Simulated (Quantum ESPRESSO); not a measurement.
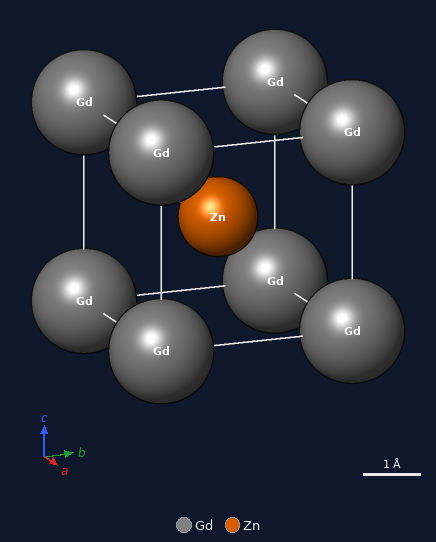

**Figure 1.** The structure (spheres-only view of the cell of the calculation, seen slightly off an axis). An atom can appear more than once, as a periodic image.

Band-structure run, with input and output: GdZn (part 1 of 2)

GdZn (Pm-3m, 2 atoms in the cell), computed with Kohn-Sham DFT of a periodic cell, PBEsol, SSSP 1.3 efficiency PBE, spin-polarised (Quantum ESPRESSO 7.5).

The structure derives from an entry of the Crystallography Open Database.

### What the program printed
```
This program is part of the open-source Quantum ESPRESSO suite
     for quantum simulation of materials; please cite
         "P. Giannozzi et al., J. Phys.:Condens. Matter 21 395502 (2009);
         "P. Giannozzi et al., J. Phys.:Condens. Matter 29 465901 (2017);
         "P. Giannozzi et al., J. Chem. Phys. 152 154105 (2020);
          URL
     in publications or presentations arising from this work. More details at

     file Gd.paw.z_18.atompaw.wentzcovitch.v1.2.upf: wavefunction(s)  6S 0P 5D 0D 4F 0F renormalized

     IMPORTANT: XC functional enforced from input :
     Exchange-correlation= PBESOL
                           (   1   4  10   8   0   0   0)
     Any further DFT definition will be discarded
     Please, verify this is what you really want

     Message from routine setup:
     using ibrav=0 with symmetry is DISCOURAGED, use correct ibrav instead

     K-points division:     npool     =       2
     Subspace diagonalization in iterative solution of the eigenvalue problem:
     a serial algorithm will be used

     G-vector sticks info
     --------------------
     sticks:   dense  smooth     PW     G-vecs:    dense   smooth      PW
     Sum        1633     821    241                49557    17557    2897

     Using Slab Decomposition

     bravais-lattice index     =            0
     lattice parameter (alat)  =       6.8370  a.u.
     unit-cell volume          =     319.5967 (a.u.)^3
     number of atoms/cell      =            2
     number of atomic types    =            2
     number of electrons       =        38.00
     number of Kohn-Sham states=           30
     kinetic-energy cutoff     =      55.0000  Ry
     charge density cutoff     =     440.0000  Ry
     scf convergence threshold =      4.0E-10
     mixing beta               =       0.3000
     number of iterations used =            8  plain     mixing
     Exchange-correlation= PBESOL
                           (   1   4  10   8   0   0   0)

     celldm(1)=   6.837029  celldm(2)=   0.000000  celldm(3)=   0.000000
     celldm(4)=   0.000000  celldm(5)=   0.000000  celldm(6)=   0.000000

     crystal axes: (cart. coord. in units of alat)
               a(1) = (   1.000000   0.000000   0.000000 )
               a(2) = (   0.000000   1.000000   0.000000 )
               a(3) = (   0.000000   0.000000   1.000000 )

     reciprocal axes: (cart. coord. in units 2 pi/alat)
               b(1) = (  1.000000  0.000000  0.000000 )
               b(2) = (  0.000000  1.000000  0.000000 )
               b(3) = (  0.000000  0.000000  1.000000 )

     PseudoPot. # 1 for Gd read from file:
     Gd.paw.z_18.atompaw.wentzcovitch.v1.2.upf
     Pseudo is Projector augmented-wave + core cor, Zval = 18.0
     Generated using ATOMPAW code
     Shape of augmentation charge: BESSEL
     Using radial grid of 1110 points,  8 beta functions with:
                l(1) =   0
                l(2) =   0
                l(3) =   1
                l(4) =   1
                l(5) =   2
                l(6) =   2
                l(7) =   3
                l(8) =   3
     Q(r) pseudized with 0 coefficients

     PseudoPot. # 2 for Zn read from file:
     Zn_pbe_v1.uspp.F.UPF
     Pseudo is Ultrasoft, Zval = 20.0
     Generated by new atomic code, or converted to UPF format
     Using radial grid of  943 points,  6 beta functions with:
                l(1) =   0
                l(2) =   0
                l(3) =   1
                l(4) =   1
                l(5) =   2
                l(6) =   2
     Q(r) pseudized with  8 coefficients,  rinner =    1.100   1.100   1.100
                                                       1.100   1.100

     atomic species   valence    mass     pseudopotential
     Gd               18.00   157.25000     Gd( 1.00)
     Zn               20.00    65.38000     Zn( 1.00)

     Starting magnetic structure
     atomic species   magnetization
     Gd              0.389
     Zn              0.000

     48 Sym. Ops., with inversion, found

   Cartesian axes

     site n.     atom                  positions (alat units)
         1        Gd     tau(   1) = (   0.0000000   0.0000000   0.0000000  )
         2        Zn     tau(   2) = (   0.5000000   0.5000000   0.5000000  )

     number of k points=    20  Fermi-Dirac smearing, width (Ry)=  0.0037
                       cart. coord. in units 2pi/alat
        k(    1) = (   0.0000000   0.0000000   0.0000000), wk =   0.0029155
        k(    2) = (   0.0000000   0.0000000   0.1428571), wk =   0.0174927
        k(    3) = (   0.0000000   0.0000000   0.2857143), wk =   0.0174927
        k(    4) = (   0.0000000   0.0000000   0.4285714), wk =   0.0174927
        k(    5) = (   0.0000000   0.1428571   0.1428571), wk =   0.0349854
        k(    6) = (   0.0000000   0.1428571   0.2857143), wk =   0.0699708
        k(    7) = (   0.0000000   0.1428571   0.4285714), wk =   0.0699708
        k(    8) = (   0.0000000   0.2857143   0.2857143), wk =   0.0349854
        k(    9) = (   0.0000000   0.2857143   0.4285714), wk =   0.0699708
        k(   10) = (   0.0000000   0.4285714   0.4285714), wk =   0.0349854
        k(   11) = (   0.1428571   0.1428571   0.1428571), wk =   0.0233236
        k(   12) = (   0.1428571   0.1428571   0.2857143), wk =   0.0699708
        k(   13) = (   0.1428571   0.1428571   0.4285714), wk =   0.0699708
        k(   14) = (   0.1428571   0.2857143   0.2857143), wk =   0.0699708
        k(   15) = (   0.1428571   0.2857143   0.4285714), wk =   0.1399417
        k(   16) = (   0.1428571   0.4285714   0.4285714), wk =   0.0699708
        k(   17) = (   0.2857143   0.2857143   0.2857143), wk =   0.0233236
        k(   18) = (   0.2857143   0.2857143   0.4285714), wk =   0.0699708
        k(   19) = (   0.2857143   0.4285714   0.4285714), wk =   0.0699708
        k(   20) = (   0.4285714   0.4285714   0.4285714), wk =   0.0233236

     Dense  grid:    49557 G-vectors     FFT dimensions: (  45,  45,  45)

     Smooth grid:    17557 G-vectors     FFT dimensions: (  36,  36,  36)

     Generating pointlists ...
     new r_m :   0.3572 (alat units)  2.4424 (a.u.) for type    1
     new r_m :   0.3572 (alat units)  2.4424 (a.u.) for type    2

     Initial potential from superposition of free atoms

     starting charge      37.9947, renormalised to      38.0000
     Starting wfcs are   45 randomized atomic wfcs
     Checking if some PAW data can be deallocated...

     Self-consistent Calculation

     iteration #  1     ecut=    55.00 Ry     beta= 0.30
     Davidson diagonalization with overlap
     ethr =  1.00E-02,  avg # of iterations =  4.0

     total energy              =   -1136.30401646 Ry
     estimated scf accuracy    <       1.82866542 Ry

     total magnetization       =     5.65 Bohr mag/cell
     absolute magnetization    =     5.70 Bohr mag/cell

     iteration #  2     ecut=    55.00 Ry     beta= 0.30
     Davidson diagonalization with overlap
     ethr =  4.81E-03,  avg # of iterations =  3.4

     total energy              =   -1135.31418923 Ry
     estimated scf accuracy    <      24.32227416 Ry

     total magnetization       =     1.79 Bohr mag/cell
     absolute magnetization    =     1.94 Bohr mag/cell

     iteration #  3     ecut=    55.00 Ry     beta= 0.30
     Davidson diagonalization with overlap
     ethr =  4.81E-03,  avg # of iterations =  2.2

     total energy              =   -1137.42759975 Ry
     estimated scf accuracy    <       0.25861068 Ry

     total magnetization       =     7.60 Bohr mag/cell
     absolute magnetization    =     7.61 Bohr mag/cell

     iteration #  4     ecut=    55.00 Ry     beta= 0.30
     Davidson diagonalization with overlap
     ethr =  6.81E-04,  avg # of iterations =  1.6

     total energy              =   -1137.52374770 Ry
     estimated scf accuracy    <       0.20262006 Ry

     total magnetization       =     7.59 Bohr mag/cell
     absolute magnetization    =     7.60 Bohr mag/cell

     iteration #  5     ecut=    55.00 Ry     beta= 0.30
     Davidson diagonalization with overlap
     ethr =  5.33E-04,  avg # of iterations =  1.9

     total energy              =   -1137.54661190 Ry
     estimated scf accuracy    <       0.00579848 Ry

     total magnetization       =     7.52 Bohr mag/cell
     absolute magnetization    =     7.54 Bohr mag/cell

     iteration #  6     ecut=    55.00 Ry     beta= 0.30
     Davidson diagonalization with overlap
     ethr =  1.53E-05,  avg # of iterations =  3.1

     total energy              =   -1137.54929402 Ry
     estimated scf accuracy    <       0.00422039 Ry

     total magnetization       =     7.49 Bohr mag/cell
     absolute magnetization    =     7.50 Bohr mag/cell

     iteration #  7     ecut=    55.00 Ry     beta= 0.30
     Davidson diagonalization with overlap
     ethr =  1.11E-05,  avg # of iterations =  1.3

     total energy              =   -1137.54949095 Ry
     estimated scf accuracy    <       0.00032400 Ry

     total magnetization       =     7.49 Bohr mag/cell
     absolute magnetization    =     7.50 Bohr mag/cell

     iteration #  8     ecut=    55.00 Ry     beta= 0.30
     Davidson diagonalization with overlap
     ethr =  8.53E-07,  avg # of iterations =  2.1

     total energy              =   -1137.54952616 Ry
     estimated scf accuracy    <       0.00002992 Ry

     total magnetization       =     7.47 Bohr mag/cell
     absolute magnetization    =     7.48 Bohr mag/cell

     iteration #  9     ecut=    55.00 Ry     beta= 0.30
     Davidson diagonalization with overlap
     ethr =  7.87E-08,  avg # of iterations =  2.7

     total energy              =   -1137.54953843 Ry
     estimated scf accuracy    <       0.00000313 Ry

     total magnetization       =     7.46 Bohr mag/cell
     absolute magnetization    =     7.47 Bohr mag/cell

     iteration # 10     ecut=    55.00 Ry     beta= 0.30
     Davidson diagonalization with overlap
     ethr =  8.23E-09,  avg # of iterations =  2.2

     total energy              =   -1137.54953962 Ry
     estimated scf accuracy    <       0.00000031 Ry

     total magnetization       =     7.46 Bohr mag/cell
     absolute magnetization    =     7.47 Bohr mag/cell

     iteration # 11     ecut=    55.00 Ry     beta= 0.30
     Davidson diagonalization with overlap
     ethr =  8.06E-10,  avg # of iterations =  2.5

     total energy              =   -1137.54954010 Ry
     estimated scf accuracy    <       0.00000006 Ry

     total magnetization       =     7.46 Bohr mag/cell
     absolute magnetization    =     7.47 Bohr mag/cell

     iteration # 12     ecut=    55.00 Ry     beta= 0.30
     Davidson diagonalization with overlap
     ethr =  1.57E-10,  avg # of iterations =  2.6

     total energy              =   -1137.54954014 Ry
     estimated scf accuracy    <          5.7E-09 Ry

     total magnetization       =     7.46 Bohr mag/cell
     absolute magnetization    =     7.47 Bohr mag/cell

     iteration # 13     ecut=    55.00 Ry     beta= 0.30
     Davidson diagonalization with overlap
     ethr =  1.49E-11,  avg # of iterations =  2.4

     total energy              =   -1137.54954015 Ry
     estimated scf accuracy    <          1.4E-09 Ry

     total magnetization       =     7.46 Bohr mag/cell
     absolute magnetization    =     7.47 Bohr mag/cell

     iteration # 14     ecut=    55.00 Ry     beta= 0.30
     Davidson diagonalization with overlap
     ethr =  3.66E-12,  avg # of iterations =  2.1

     Magnetic moment per site  (integrated on atomic sphere of radius R)
     atom   1 (R=0.357)  charge= 15.7879  magn=  7.1347
     atom   2 (R=0.357)  charge= 19.4692  magn=  0.0280

     End of self-consistent calculation

 ------ SPIN UP ------------

          k = 0.0000 0.0000 0.0000 (  2205 PWs)   bands (ev):

  -113.3145 -67.4686 -67.4686 -67.4686 -32.6187  -9.8490  -9.8490  -9.8490
     5.5151   5.5926   5.5926   5.7885   5.7885   5.7885   8.0914   8.0914
     8.0914   8.0918   8.0918   8.0918   8.1335  12.1072  12.1072  16.7734
    16.7734  16.7734  17.3533  17.3533  17.3533  20.8278

          k = 0.0000 0.0000 0.1429 (  2200 PWs)   bands (ev):

  -113.3145 -67.4686 -67.4686 -67.4686 -32.6149  -9.9255  -9.8427  -9.8427
     5.6032   5.6277   5.7824   5.7824   5.7900   5.8265   8.0748   8.0901
     8.0955   8.0955   8.1020   8.1020   8.1349  12.0844  12.1777  15.5451
    15.5451  16.4688  16.7990  18.7561  18.7561  21.8522

          k = 0.0000 0.0000 0.2857 (  2208 PWs)   bands (ev):

  -113.3145 -67.4687 -67.4686 -67.4686 -32.6062 -10.0926  -9.8283  -9.8283
     5.6272   5.7051   5.7690   5.7690   5.7934   6.6930   8.0480   8.0862
     8.1041   8.1041   8.1272   8.1272   8.1381  11.2929  12.3500  14.4236
    14.4236  16.4082  16.8579  20.4756  20.4756  21.4573

          k = 0.0000 0.0000 0.4286 (  2184 PWs)   bands (ev):

  -113.3144 -67.4688 -67.4685 -67.4685 -32.5992 -10.2221  -9.8168  -9.8168
     5.6464   5.7587   5.7587   5.7641   5.7961   7.8200   8.0831   8.1109
     8.1109   8.1407   8.1496   8.1496   8.1986   9.6994  12.5047  13.8128
    13.8128  16.9066  17.7753  20.5112  22.0989  22.2988

          k = 0.0000 0.1429 0.1429 (  2185 PWs)   bands (ev):

  -113.3145 -67.4686 -67.4686 -67.4685 -32.6110  -9.9230  -9.9133  -9.8362
     5.6228   5.6541   5.7508   5.7724   5.7910   6.1433   8.0797   8.0812
     8.0956   8.0992   8.1042   8.1048   8.1360  12.1627  12.2262  14.4608
    15.2874  16.3955  17.3406  18.0114  19.6191  22.6796

          k = 0.0000 0.1429 0.2857 (  2198 PWs)   bands (ev):

  -113.3144 -67.4687 -67.4686 -67.4686 -32.6024 -10.0833  -9.9014  -9.8218
     5.6452   5.7218   5.7360   5.7575   5.7862   6.9583   8.0553   8.0866
     8.0966   8.1111   8.1171   8.1238   8.1392  11.4055  12.4521  13.8644
    14.5381  16.3417  16.9438  19.0993  20.9885  21.8646

          k = 0.0000 0.1429 0.4286 (  2194 PWs)   bands (ev):

  -113.3144 -67.4688 -67.4686 -67.4685 -32.5954 -10.2112  -9.8882  -9.8102
     5.6604   5.7193   5.7484   5.7796   5.7818   7.8815   8.0844   8.0939
     8.1180   8.1306   8.1326   8.1502   8.3005   9.9141  12.7251  13.5397
    14.0141  16.4529  17.8396  20.2686  21.0766  22.2142

          k = 0.0000 0.2857 0.2857 (  2209 PWs)   bands (ev):

  -113.3144 -67.4687 -67.4687 -67.4686 -32.5938 -10.0690 -10.0546  -9.8071
     5.6571   5.6811   5.7363   5.7654   5.7889   7.5901   8.0555   8.0922
     8.1058   8.1083   8.1134   8.1313   8.1408  11.3189  12.4639  13.5962
    14.6939  15.6911  17.4778  18.2658  21.3599  21.5990

          k = 0.0000 0.2857 0.4286 (  2199 PWs)   bands (ev):

  -113.3144 -67.4688 -67.4687 -67.4685 -32.5870 -10.1864 -10.0445  -9.7953
     5.6446   5.6653   5.7251   5.7431   5.8416   7.9676   8.0600   8.0909
     8.1090   8.1150   8.1364   8.1501   8.4316  10.6386  12.8019  13.4090
    14.5338  15.6778  17.8732  19.0551  20.4555  21.0931

          k = 0.0000 0.4286 0.4286 (  2208 PWs)   bands (ev):

  -113.3144 -67.4688 -67.4688 -67.4685 -32.5802 -10.1677 -10.1649  -9.7833
     5.5955   5.6529   5.7073   5.7131   5.8954   8.0233   8.0374   8.0940
     8.1005   8.1071   8.1482   8.1524   8.4650  11.6057  12.5919  13.2122
    15.0332  15.2228  18.0383  18.8454  19.7784  20.0514

          k = 0.1429 0.1429 0.1429 (  2196 PWs)   bands (ev):

  -113.3145 -67.4686 -67.4686 -67.4686 -32.6072  -9.9196  -9.9065  -9.9065
     5.6605   5.6605   5.7552   5.7669   5.7669   6.4241   8.0852   8.0866
     8.0866   8.1023   8.1032   8.1032   8.1345  12.3043  12.3043  14.0084
    15.2072  15.2072  18.5192  18.7039  18.7039  24.1639

          k = 0.1429 0.1429 0.2857 (  2198 PWs)   bands (ev):

  -113.3144 -67.4687 -67.4686 -67.4686 -32.5986 -10.0743  -9.8974  -9.8910
     5.6747   5.7172   5.7383   5.7550   5.7672   7.1825   8.0629   8.0901
     8.0976   8.1046   8.1157   8.1194   8.1330  11.6025  12.5093  13.9685
    14.0050  15.5588  17.6865  19.2734  20.3735  22.7751

          k = 0.1429 0.1429 0.4286 (  2205 PWs)   bands (ev):

  -113.3144 -67.4688 -67.4686 -67.4686 -32.5917 -10.2006  -9.8837  -9.8786
     5.6861   5.6945   5.7458   5.7616   5.7943   7.9164   8.0870   8.0968
     8.1075   8.1171   8.1317   8.1394   8.3918  10.1786  12.7823  13.2426
    14.4249  15.8581  18.0141  19.5976  21.1784  21.8426

          k = 0.1429 0.2857 0.2857 (  2195 PWs)   bands (ev):

  -113.3144 -67.4687 -67.4687 -67.4686 -32.5901 -10.0600 -10.0467  -9.8780
     5.6829   5.7038   5.7329   5.7512   5.7901   7.7272   8.0631   8.0953
     8.1009   8.1104   8.1182   8.1276   8.1436  11.6492  12.3181  13.8645
    14.0473  15.1130  18.3066  18.4676  20.6350  21.7381

          k = 0.1429 0.2857 0.4286 (  2201 PWs)   bands (ev):
```

Run time: the PBEsol band structure behind this (2 atoms in its input) took 1.9 min on 2 MPI ranks of Arm Neoverse V2. The host was shared, so the time is rough.
